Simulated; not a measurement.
# ³¹P MAS spectrum of paramagnetic Na₃FeP₂O₈ at two spinning rates

Na₃FeP₂O₈, monoclinic, space group C2/c (No. 15). Each Fe ion has spin 5/2; the little of its spin density that sits at the other nuclei shifts their NMR lines. That density was computed with PBEsol (U = 4 eV on Fe), relaxed atoms and all moments parallel, and scaled down to the polarisation that a field gives above the ordering temperature, as S(S + 1)/(T − θ), with θ set to zero, which leaves the size of the shifts rough. The spread of the sidebands comes from the dipole fields of the ions. The spectra are drawn for 11.7 T (201.8 MHz) and 340 K, with lines of a set width; real ones are often much broader and then run together.

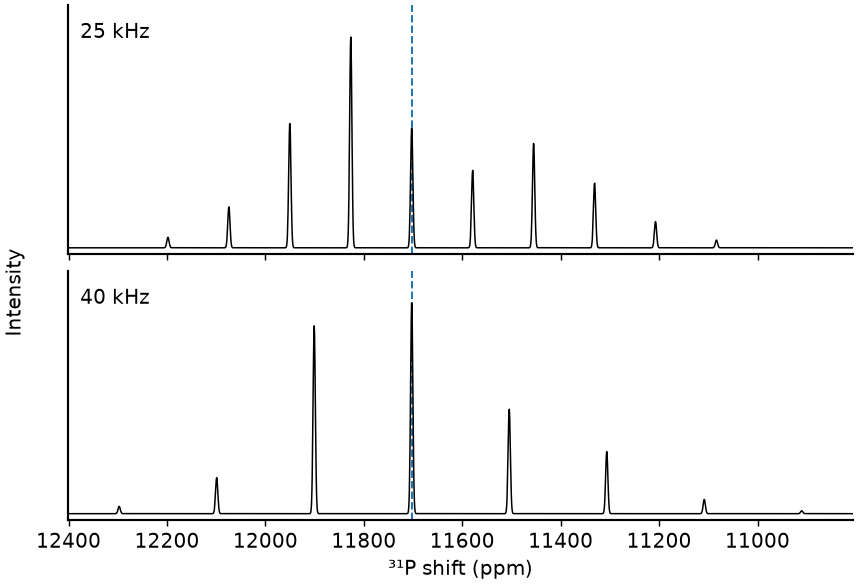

The isotropic line stands at 11703 ppm (dashed) in both spectra. All others are sidebands, 124 ppm apart at 25 kHz and 198 ppm at 40 kHz, so they move when the rate changes and give themselves away. At 25 kHz a sideband is even stronger than the isotropic line. Orbital shifts and those from an anisotropic g aren't included.

Cost of the run (SCF and fields at the nuclei, PBEsol+U, spin-polarised, Na3FeP2O8, 28 atoms, k-mesh 5×5×2, cutoff 420 eV): 9.3 s of wall time on 8 threads of AMD EPYC 9R45 (Zen 5), shared host.
